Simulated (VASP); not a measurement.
**Run report: Al, ELF calculation**

Al (Fm-3m, 1 atom in the cell), computed with Kohn-Sham DFT of a periodic cell, PBEsol with rVV10, VASP PAW PBE potentials, recommended, no spin polarisation (VASP 6.6.1).

The structure derives from an entry of the Crystallography Open Database. The geometry was changed: volume scaled by 0.88.

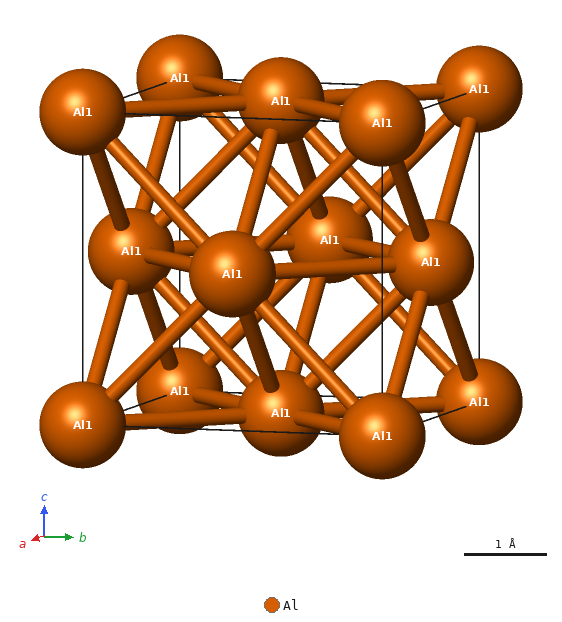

**Figure 1.** The input geometry (ball-and-stick view of the cell 4 times as large as that of the calculation, set on its symmetry axes, seen slightly off an axis; atoms are numbered from 1 in the order of the input). Near neighbours in the crystal (not all of them lie inside the picture): Al has 12 Al at 2.74 Å.

## INCAR
```
SYSTEM = Al
PREC = Accurate
ENCUT = 200
EDIFF = 1E-7
ISMEAR = 0
SIGMA = 0.005
LREAL = .FALSE.
LASPH = .TRUE.
NELM = 80
ALGO = Normal
ISIF = 2
LWAVE = .FALSE.
LCHARG = .TRUE.
GGA = PS
LUSE_VDW = .TRUE.
IVDW_NL = 2
BPARAM = 20.0
CPARAM = 0.0093
LELF = .TRUE.
ISYM = 1
```

## KPOINTS
```
Automatic mesh
0
G
  11 11 11
  0 0 0
```

## POSCAR
```
Al
2.7441
    0.000000000000      0.707094558034      0.707094558034
    0.707094558034      0.000000000000      0.707094558034
    0.707094558034      0.707094558034      0.000000000000
Al
1
Direct
    0.0000000000      0.0000000000      0.0000000000
```

Command:
```bash
cat potpaw_PBE.64/Al/POTCAR > POTCAR
mpirun -np 1 vasp_std > vasp.out
```

## OSZICAR
```
N       E                     dE             d eps       ncg     rms          rms(c)
DAV:   1    -0.346194192118E+01   -0.34619E+01   -0.69005E+02   705   0.153E+02
DAV:   2    -0.403013980980E+01   -0.56820E+00   -0.56820E+00   755   0.162E+01
DAV:   3    -0.403174942726E+01   -0.16096E-02   -0.16096E-02   730   0.837E-01
DAV:   4    -0.403175061036E+01   -0.11831E-05   -0.11825E-05   685   0.202E-02
DAV:   5    -0.403175061095E+01   -0.59379E-09   -0.10367E-08   735   0.470E-04    0.221E+00
DAV:   6    -0.401246356638E+01    0.19287E-01   -0.15232E-03   625   0.240E-01    0.124E+00
DAV:   7    -0.399942634630E+01    0.13037E-01   -0.41907E-03   665   0.394E-01    0.216E-01
DAV:   8    -0.399937558061E+01    0.50766E-04   -0.25748E-05   730   0.374E-02    0.391E-02
DAV:   9    -0.399937511672E+01    0.46389E-06   -0.19429E-07   715   0.285E-03    0.936E-04
DAV:  10    -0.399937512323E+01   -0.65102E-08   -0.21359E-09   390   0.347E-04
   1 F= -.39993751E+01 E0= -.39993446E+01  d E =-.610873E-04
```

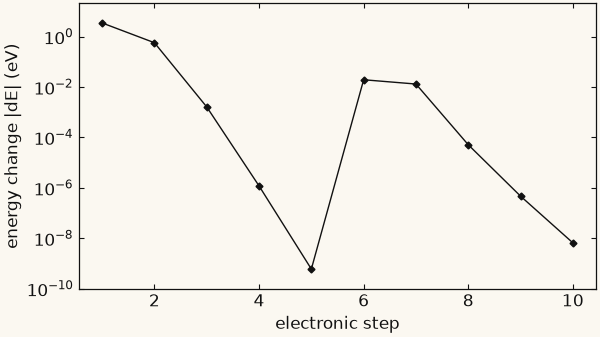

**Figure 2.** Convergence of the self-consistent field: energy change |dE| against the electronic step. It takes 10 electronic steps. The density is held fixed in the first few steps, and dE rises again when its update begins.

## Parts of OUTCAR
```
SYSTEM = Al
   PREC = Accurate
   ENCUT = 200
   EDIFF = 1E-7
   ISMEAR = 0
   LREAL = .FALSE.
   LASPH = .TRUE.
   NELM = 80
   ISIF = 2
   GGA = PS
   IVDW_NL = 2
   BPARAM = 20.0
   ISYM = 1

 ion  position               nearest neighbor table
   1  0.000  0.000  0.000-

  LATTYP: Found a face centered cubic cell.
 ALAT       =     3.8806763534

  Lattice vectors:

 A1 = (   0.0000000000,   1.9403381767,   1.9403381767)
 A2 = (   1.9403381767,   0.0000000000,   1.9403381767)
 A3 = (   1.9403381767,   1.9403381767,   0.0000000000)

Analysis of symmetry for initial positions (statically):
=====================================================================
 Subroutine PRICEL returns:
 Original cell was already a primitive cell.

 Routine SETGRP: Setting up the symmetry group for a
 face centered cubic supercell.

 Subroutine GETGRP returns: Found 48 space group operations
 (whereof 48 operations were pure point group operations)
 out of a pool of 48 trial point group operations.

The static configuration has the point symmetry O_h .

Analysis of symmetry for dynamics (positions and initial velocities):
=====================================================================
 Subroutine PRICEL returns:
 Original cell was already a primitive cell.

 Routine SETGRP: Setting up the symmetry group for a
 face centered cubic supercell.

 Subroutine GETGRP returns: Found 48 space group operations
 (whereof 48 operations were pure point group operations)
 out of a pool of 48 trial point group operations.

The dynamic configuration has the point symmetry O_h .

 Subroutine INISYM returns: Found 48 space group operations
 (whereof 48 operations are pure point group operations),
 and found     1 'primitive' translations

----------------------------------------------------------------------------------------

                                     Primitive cell

  volume of cell :      14.6104

  direct lattice vectors                    reciprocal lattice vectors
     0.000000000  1.940338177  1.940338177    -0.257687039  0.257687039  0.257687039
     1.940338177  0.000000000  1.940338177     0.257687039 -0.257687039  0.257687039
     1.940338177  1.940338177  0.000000000     0.257687039  0.257687039 -0.257687039

  length of vectors
     2.744052565  2.744052565  2.744052565     0.446327045  0.446327045  0.446327045

  position of ions in fractional coordinates (direct lattice)
     0.000000000  0.000000000  0.000000000

  ion indices of the primitive-cell ions
   primitive index   ion index
                 1           1

----------------------------------------------------------------------------------------

 KPOINTS: Automatic mesh

Automatic generation of k-mesh.
 Grid dimensions read from file:
 generate k-points for:   11   11   11

 Generating k-lattice:

  Cartesian coordinates                     Fractional coordinates (reciprocal lattice)
    -0.023426094  0.023426094  0.023426094     0.090909091  0.000000000  0.000000000
     0.023426094 -0.023426094  0.023426094     0.000000000  0.090909091  0.000000000
     0.023426094  0.023426094 -0.023426094     0.000000000  0.000000000  0.090909091

  Length of vectors
     0.040575186  0.040575186  0.040575186

  Shift w.r.t. Gamma in fractional coordinates (k-lattice)
     0.000000000  0.000000000  0.000000000

 Subroutine IBZKPT returns following result:
 ===========================================

 Found     56 irreducible k-points:

 Following reciprocal coordinates:
            Coordinates               Weight
  0.000000  0.000000  0.000000      1.000000
  0.090909  0.000000  0.000000      8.000000
  0.181818  0.000000  0.000000      8.000000
  0.272727  0.000000  0.000000      8.000000
  0.363636  0.000000  0.000000      8.000000
  0.454545  0.000000  0.000000      8.000000
  0.090909  0.090909  0.000000      6.000000
  0.181818  0.090909  0.000000     24.000000
  0.272727  0.090909  0.000000     24.000000
  0.363636  0.090909  0.000000     24.000000
  0.454545  0.090909  0.000000     24.000000
 -0.454545  0.090909  0.000000     24.000000
 -0.363636  0.090909  0.000000     24.000000
 -0.272727  0.090909  0.000000     24.000000
 -0.181818  0.090909  0.000000     24.000000
 -0.090909  0.090909  0.000000     12.000000
  0.181818  0.181818  0.000000      6.000000
  0.272727  0.181818  0.000000     24.000000
  0.363636  0.181818  0.000000     24.000000
  0.454545  0.181818  0.000000     24.000000
 -0.454545  0.181818  0.000000     24.000000
 -0.363636  0.181818  0.000000     24.000000
 -0.272727  0.181818  0.000000     24.000000
 -0.181818  0.181818  0.000000     12.000000
  0.272727  0.272727  0.000000      6.000000
  0.363636  0.272727  0.000000     24.000000
  0.454545  0.272727  0.000000     24.000000
 -0.454545  0.272727  0.000000     24.000000
 -0.363636  0.272727  0.000000     24.000000
 -0.272727  0.272727  0.000000     12.000000
  0.363636  0.363636  0.000000      6.000000
  0.454545  0.363636  0.000000     24.000000
 -0.454545  0.363636  0.000000     24.000000
 -0.363636  0.363636  0.000000     12.000000
  0.454545  0.454545  0.000000      6.000000
 -0.454545  0.454545  0.000000     12.000000
  0.272727  0.181818  0.090909     24.000000
  0.363636  0.181818  0.090909     48.000000
  0.454545  0.181818  0.090909     48.000000
 -0.454545  0.181818  0.090909     48.000000
  0.363636  0.272727  0.090909     24.000000
  0.454545  0.272727  0.090909     48.000000
 -0.454545  0.272727  0.090909     48.000000
 -0.363636  0.272727  0.090909     48.000000
 -0.272727  0.272727  0.090909     48.000000
 -0.181818  0.272727  0.090909     24.000000
  0.454545  0.363636  0.090909     24.000000
 -0.454545  0.363636  0.090909     48.000000
 -0.363636  0.363636  0.090909     48.000000
 -0.272727  0.363636  0.090909     24.000000
 [... further k-points ...]
   k-points           NKPTS =     56   k-points in BZ     NKDIM =     56   number of bands    NBANDS=      5
   number of dos      NEDOS =    301   number of ions     NIONS =      1
   total plane-waves  NPLWV =   2744
   dimension x,y,z NGX =    14 NGY =   14 NGZ =   14
   dimension x,y,z NGXF=    28 NGYF=   28 NGZF=   28
   ions per type =               1
   NGX,Y,Z   is equivalent  to a cutoff of   8.48,  8.48,  8.48 a.u.
   NGXF,Y,Z  is equivalent  to a cutoff of  16.96, 16.96, 16.96 a.u.
 SYSTEM =  Al
   PREC   = accura    normal or accurate (medium, high low for compatibility)
   ISTART =      0    job   : 0-new  1-cont  2-samecut
   ICHARG =      2    charge: 1-file 2-atom 10-const
   ISPIN  =      1    spin polarized calculation?
   LNONCOLLINEAR =      F non collinear calculations
   LSORBIT =      F    spin-orbit coupling
   LASPH  =      T    aspherical Exc in radial PAW
   ENCUT  =  200.0 eV  14.70 Ry    3.83 a.u.   3.16  3.16  3.16*2*pi/ulx,y,z
   NELM   =     80;   NELMIN=  2; NELMDL= -5     # of ELM steps
   EDIFF  = 0.1E-06   stopping-criterion for ELM
   LREAL  =      F    real-space projection
   EDIFFG = 0.1E-05   stopping-criterion for IOM
   NSW    =      0    number of steps for IOM
   IBRION =     -1    ionic relax: 0-MD 1-quasi-New 2-CG
   NFREE  =      0    steps in history (QN), initial steepest desc. (CG)
   ISIF   =      2    stress and relaxation
   ISYM   =      1    0-nonsym 1-usesym 2-fastsym
   POTIM  = 0.5000    time-step for ionic-motion
   TEBEG  =    0.0;   TEEND  =   0.0 temperature during run
   PSTRESS=    0.0 pullay stress
   NELECT =       3.0000    total number of electrons
   NUPDOWN=      -1.0000    fix difference up-down
   EMIN   =  10.00;   EMAX   =-10.00  energy-range for DOS
   EFERMI =   0.00;   METHOD = LEGACY
   ISMEAR =     0;   SIGMA  =   0.01  broadening in eV -4-tet -1-fermi 0-gaus
   EFERMI_NEDOS =   21; number of points for ismear=-14 and -15
   IALGO  =     38    algorithm
   IMIX   =      4    mixing-type and parameters
     AMIX     =   0.40;   BMIX     =  1.00
     AMIX_MAG =   1.60;   BMIX_MAG =  1.00
  volume/ion in A,a.u.               =      14.61        98.60
  Fermi-wavevector in a.u.,A,eV,Ry     =   0.965816  1.825128 12.691527  0.932801
  Thomas-Fermi vector in A             =   2.095565
   LORBIT       =      0    0 simple, 1 ext, 2 COOP (PROOUT), +10 PAW based schemes
   GGA     = PS    functional components
   LHFCALC =     F    Hartree Fock is set to
   AEXX    =    0.0000 exact exchange contribution
   IVDW_NL    =     2    kernel type
   BPARAM     =20.0000
   IVDW    =     0    specifies the selected vdW correction
   LEPSILON=     F    determine dielectric tensor
   LRPA    =     F    only Hartree local field effects (RPA)
 non-spin polarized calculation
 Gauss-broadening in eV      SIGMA  =   0.01
  energy-cutoff  :      200.00
  volume of cell :       14.61
 maximum number of plane-waves:       113
 NGX is ok and might be reduce to    14
   NGX =  7   NGY =  7   NGZ =  7

 number of electron       3.0000000 magnetization

 Free energy of the ion-electron system (eV)
  ---------------------------------------------------
  ext. energy  EPLUGINS =         0.00000000
  ---------------------------------------------------
  free energy    TOTEN  =        -3.99937512 eV

  energy without entropy =       -3.99931404  energy(sigma->0) =       -3.99934458

 E-fermi :   9.3179     XC(G=0): -10.7125     alpha+bet :-16.8003

 val. band max:        9.2588632918   @ k =  -0.3636   0.3636   0.0000
 cond. band min:       9.3214510683   @ k =   0.4545   0.1818   0.0909
 fundamental gap:      0.0625877765
 Fermi energy:         9.3178802138

 k-point     1 :       0.0000    0.0000    0.0000
  band No.  band energies     occupation
      1      -2.7212      2.00000
      2      22.6820      0.00000
      3      22.6820      0.00000
      4      22.6820      0.00000
      5      25.0268      0.00000

 k-point     2 :       0.0909    0.0000    0.0000
  band No.  band energies     occupation
      1      -2.4775      2.00000
      2      19.7207      0.00000
      3      22.1818      0.00000
      4      22.1818      0.00000
      5      25.4352      0.00000

 k-point     3 :       0.1818    0.0000    0.0000
  band No.  band energies     occupation
      1      -1.7501      2.00000
      2      15.7916      0.00000
      3      21.4747      0.00000
      4      21.4747      0.00000
      5      25.0883      0.00000

 k-point     4 :       0.2727    0.0000    0.0000
  band No.  band energies     occupation
      1      -0.5476      2.00000
      2      12.0939      0.00000
      3      21.0525      0.00000
      4      21.0525      0.00000
      5      24.7962      0.00000

 k-point     5 :       0.3636    0.0000    0.0000
  band No.  band energies     occupation
      1       1.1163      2.00000
      2       8.7550      2.00000
      3      21.0161      0.00000
      4      21.0161      0.00000
      5      23.3710      0.00000

 [... the levels of 34 k-points are left out ...]

 k-point    40 :      -0.4545    0.1818    0.0909
  band No.  band energies     occupation
      1       3.8256      2.00000
      2       6.4171      2.00000
      3      16.3291      0.00000
      4      17.4695      0.00000
      5      23.0848      0.00000

 [... further k-points ...]

------------------------ aborting loop because EDIFF is reached ----------------------------------------

  FORCE on cell =-STRESS in cart. coord.  units (eV):
  Direction    XX          YY          ZZ          XY          YZ          ZX
  --------------------------------------------------------------------------------------
  -------------------------------------------------------------------------------------
  Total        0.9850635      0.9850635      0.9850635     -0.0000000      0.0000000     -0.0000000
  in kB      108.0220816    108.0220816    108.0220816     -0.0000000      0.0000000     -0.0000000
  external PRESSURE =     108.0220816 kB  Pullay stress =       0.0000000 kB

 VOLUME and BASIS-vectors are now :
 -----------------------------------------------------------------------------
  energy-cutoff  :      200.00
  volume of cell :       14.61
      direct lattice vectors                 reciprocal lattice vectors
     0.000000000  1.940338177  1.940338177    -0.257687039  0.257687039  0.257687039
     1.940338177  0.000000000  1.940338177     0.257687039 -0.257687039  0.257687039
     1.940338177  1.940338177  0.000000000     0.257687039  0.257687039 -0.257687039

 POSITION                                       TOTAL-FORCE (eV/Angst)
 -----------------------------------------------------------------------------------
      0.00000      0.00000      0.00000         0.000000     -0.000000      0.000000
 -----------------------------------------------------------------------------------
    total drift:                               -0.000000      0.000000     -0.000000

  FREE ENERGIE OF THE ION-ELECTRON SYSTEM (eV)
  ---------------------------------------------------
  free  energy   TOTEN  =        -3.9993751232 eV

  energy  without entropy=       -3.9993140360  energy(sigma->0) =       -3.99934458
```

## CONTCAR
```
Al
   2.74410000000000
     0.0000000000000000    0.7070945580340000    0.7070945580340000
     0.7070945580340000    0.0000000000000000    0.7070945580340000
     0.7070945580340000    0.7070945580340000    0.0000000000000000
  Al
     1
Direct
     0.0000000000000000    0.0000000000000000    0.0000000000000000

  0.00000000E+00  0.00000000E+00  0.00000000E+00
```

## Key numbers

- outcome: converged
- space group (tolerance 0.01 Å): Fm-3m (225)
- electrons treated: 3
- free energy: −3.9994 eV
- Fermi energy of the self-consistent step: 9.318 eV
- gap on the k-point mesh: none (metallic)
- pressure: 10.80 GPa
- largest force (length of the vector): under 0.001 eV/Å
- hardware: 1 thread of Intel Xeon (Emerald Rapids), 450 GiB of memory available, shared host
- wall time: 8.7 s (CPU time 2.7 s; the host was busy)
- peak memory: 0.13 GiB

## Remarks

Settings chosen away from the usual ones: ISYM set to 1; ENCUT set to 200; ISMEAR set to 0; SIGMA set to 0.005. The settings depart from the standard set-up of this series, which can bear on the numbers.
